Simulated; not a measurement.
## Energy of C along an even scaling of the cell

System: C (C222₁, 4 atoms in the cell).
Method: DFT LDA, scalar-relativistic, plane waves, PAW, PAW set soft_1, no spin polarisation.

The 7 runs differ only in the geometry, by an even scaling of the cell at fixed fractional positions. The structure derives from an entry of the Crystallography Open Database.

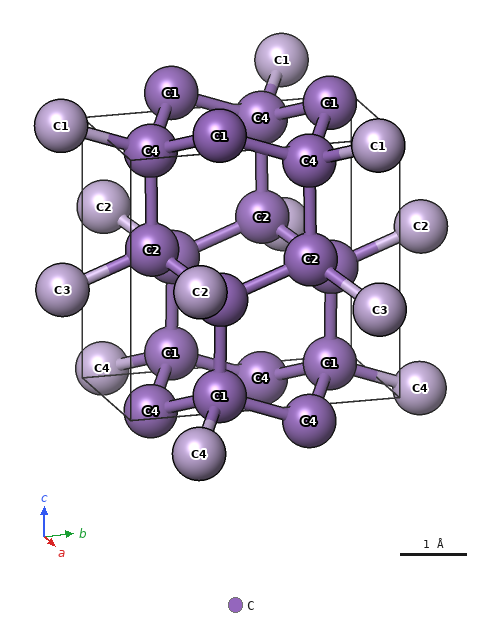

Figure 1. The structure of run 4 (ball-and-stick view of the cell 2 times as large as that of the calculation, set on its symmetry axes, seen slightly off an axis; neighbours outside the cell are drawn fainter; atoms are numbered from 1 in the order of the input).

**Input of run 4**
```yaml
crystal:
  lattice:
    - [2.4831064202, 0.0, 0.0]
    - [-1.2415532101, 2.1504332402, 0.0]
    - [0.0, 0.0, 4.1359115932]
  atoms:
    - { symbol: C, position: [0.3188353643, 0.6666666667, 0.0628256308] }
    - { symbol: C, position: [0.6811646357, 0.3333333333, 0.5628256308] }
    - { symbol: C, position: [0.3478313024, 0.6666666667, 0.4371743692] }
    - { symbol: C, position: [0.6521686976, 0.3333333333, 0.9371743692] }
basis:
  ecutwfc: 520.0
kpoints:
  mp_grid: { grid: [12, 12, 6] }
hamiltonian:
  xc: lda
  pseudopotentials: { kind: paw, paw: { folder: soft_1 } }
scf:
  occupations: { method: gaussian, width: 0.05 }
output:
  forces: true
  stress: true
  eigenvalues: true
```

Command:
```bash
dft run input.yaml --threads 1 --pin off --max-ram 2048MiB --backend cpu --events-out ev --progress --plain --runs-dir out
```

Lattice vectors (Å) and fractional positions of run 4:
```
   2.483106    0.000000    0.000000
  -1.241553    2.150433    0.000000
   0.000000    0.000000    4.135912
C   0.318835  0.666667  0.062826
C   0.681165  0.333333  0.562826
C   0.347831  0.666667  0.437174
C   0.652169  0.333333  0.937174
```

Run 3 differs from it as follows:
```diff
-    - [2.4831064202, 0.0, 0.0]
-    - [-1.2415532101, 2.1504332402, 0.0]
-    - [0.0, 0.0, 4.1359115932]
+    - [2.4624966369, 0.0, 0.0]
+    - [-1.2312483185, 2.1325846443, 0.0]
+    - [0.0, 0.0, 4.101583527]
```

**Results, with one run withheld**

```tsv
run	volume per atom (Å³)	free energy per atom, from the lowest run given (meV)	pressure (GPa)	gap on the mesh (eV)
1	5.117	48.29	40.73	2.75
2	5.249	21.02	25.84	2.85
3	5.385	?	?	?
4	5.521	0.00	−0.08	3.02
5	5.660	4.96	−11.17	3.10
6	5.802	19.52	−21.31	3.18
7	5.946	42.69	−30.33	3.25
```

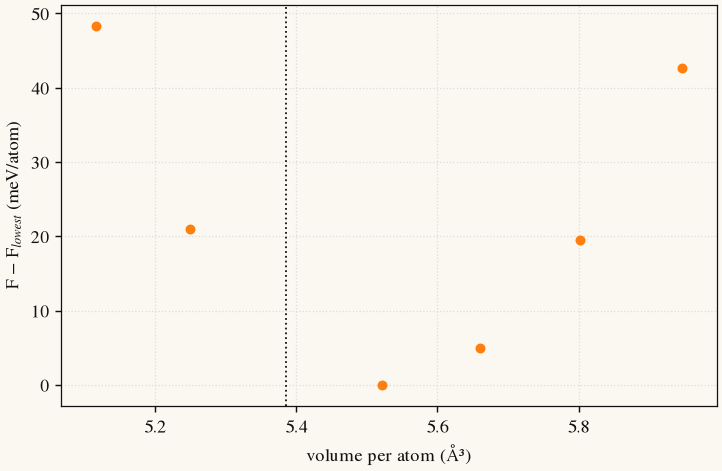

Figure 2. Free energy per atom of the runs given; the dotted line marks run 3.

Estimate the energy of run 3 from the others.

A cubic polynomial in V^(−2/3) (the Birch–Murnaghan form), fitted to the 6 runs given, misses them by at most 0.06 meV per atom. With x = V^(−2/3) − 0.31954 Å⁻², it reads F = 0.080627 − 222.12 x + 1.7695e+05 x² − 85476 x³ (meV per atom). At run 3 it gives 5.01 meV per atom, and the run itself gives 5.04. The slope of the fit gives a pressure −dF/dV of 12.11 GPa there, and the run prints 12.17 GPa. The two needn't agree exactly: the fit is approximate, and the printed stress is taken on a finite basis. The fit has its minimum at 5.520 Å³ per atom, where V d²F/dV² gives 468 GPa. Cell shape and fractional positions are held, so this is the stiffness under even scaling; the relaxed bulk modulus wasn't computed. The gap on the mesh goes, without turning, from 2.75 eV in run 1 to 3.25 eV in run 7; run 3 has 2.94 eV. These are gaps of this functional on this mesh, which can miss the band edges; they aren't the measured gap.

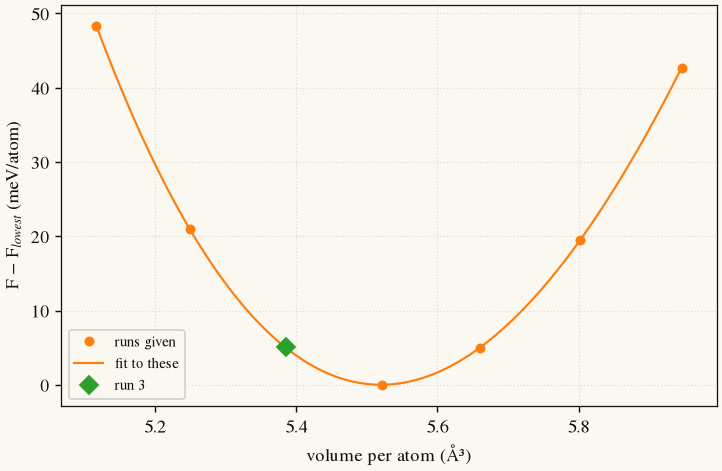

Figure 3. The fit and the withheld run.

**Output, shortened to warnings, some set-up lines, iterations and results (run 3)**
```
Warning: [file] the record states the generating functional pbe (its physics header spells it `PBE`), which answers neither for hamiltonian.xc's functional nor for the lda family's — results may be inconsistent (PPs are generated against a specific XC)
Basis set: ecut = 520 eV, 573 PW (Γ)
Symmetry: 4 space group operations
k-points: 172 of 864 (time reversal used)
Initial density: superposition of atomic densities (chi_scale 0.1, normalization cell)
[...]
SCF iter   1: F=—  HF=-973.391148 eV  |F-HF|=—  |Δ(HF+E_count)|=         —  Δρ=1.52e-1  dr2=3.56e0  ethr=3.10e-3  ⟨swp⟩=5.5  Hψ=11443  notcnv=0
SCF iter   2: F=—  HF=-972.002489 eV  |F-HF|=—  |Δ(HF+E_count)|=    1.39e0  Δρ=5.71e-2  dr2=4.42e-1  ethr=3.10e-3  ⟨swp⟩=2.2  Hψ=5470  notcnv=0
SCF iter   3: F=—  HF=-971.837495 eV  |F-HF|=—  |Δ(HF+E_count)|=   1.65e-1  Δρ=5.86e-3  dr2=2.16e-3  ethr=2.76e-3  ⟨swp⟩=2.5  Hψ=4084  notcnv=0
SCF iter   4: F=—  HF=-971.837674 eV  |F-HF|=—  |Δ(HF+E_count)|=   1.80e-4  Δρ=1.19e-4  dr2=6.70e-7  ethr=1.35e-5  ⟨swp⟩=2.0  Hψ=2805  notcnv=0
SCF iter   5: F=—  HF=-971.837678 eV  |F-HF|=—  |Δ(HF+E_count)|=   4.06e-6  Δρ=3.68e-5  dr2=6.42e-8  ethr=6.25e-10  ⟨swp⟩=7.2  Hψ=11542  notcnv=0
SCF iter   6: F=-971.837678 eV  HF=-971.837678 eV  |F-HF|=2.15e-10  |Δ(HF+E_count)|=   5.36e-9  Δρ=3.13e-6  dr2=6.97e-10  ethr=4.01e-10  ⟨swp⟩=2.7  Hψ=6535  notcnv=0
SCF 1 converged in 6 iterations: F = -971.837678 eV  dr2 = 6.97e-10
SCF converged after 6 iterations
Free energy (F): -971.837678 eV
Harris-Foulkes:  -971.837678 eV  (|F-HF|=2.15e-10)
Internal energy: -971.837678 eV  (E = F + TS)
E sigma→0 (E₀):  -971.837678 eV
Fermi energy:    15.815508 eV
--- Per-component energies (eV) ---
  E_band       = 77.111692
  E_kinetic    = 366.261204
  E_local      = -217.879773  (includes V_loc(G=0)·N_el)
  E_nonlocal   = 96.780903
  E_hartree    = 51.850148
  E_xc         = -191.217950
  E_vxc        = -236.887367  (∫ρ·V_xc dr)
  E_paw        = -370.627347  (= ΣΔE_a)
  E_vpaw       = -34.863440  (= ΣTr[D̂ρ^β])
  E_aug_tail   = 0.000003  (compensation charges beyond the density's cutoff)
  E_ewald      = -707.256195
  E_core_change = 0.251330  (= ΣΔE_core)
  E_smearing   = -0.000000  (= −TS)
  E_closure    = 0.000000  (closes the sum)
  Σ components = -971.837678   (vs F -971.837678, Δ=0.00e0)
--- Forces (eV/Å), atoms counted from 1 ---
  atom   1  C      0.44947200     0.00679688     0.03546206
  atom   2  C     -0.44947200    -0.00679688     0.03546206
  atom   3  C     -0.44947200     0.00679688    -0.03546206
  atom   4  C      0.44947200    -0.00679688    -0.03546206
  max |Σ_I F_I| component: 1.11e-16 eV/Å
--- Stress (GPa, compression-positive) ---
       11.880637      -0.000000      -0.000000
       -0.000000      12.349192      -0.000000
       -0.000000      -0.000000      12.268352
  P = ⅓ Tr σ = 12.1661 GPa (121.661 kbar)
```

Warnings of the run: the PAW datasets were made with another functional.

Cost: 7 timed runs behind this (LDA single point; inputs of 4 atoms) took 6 to 7 s of wall time each (median 6.3 s), on one thread of Arm Neoverse V1. The hosts were shared, so the times are rough. The program was a development build.
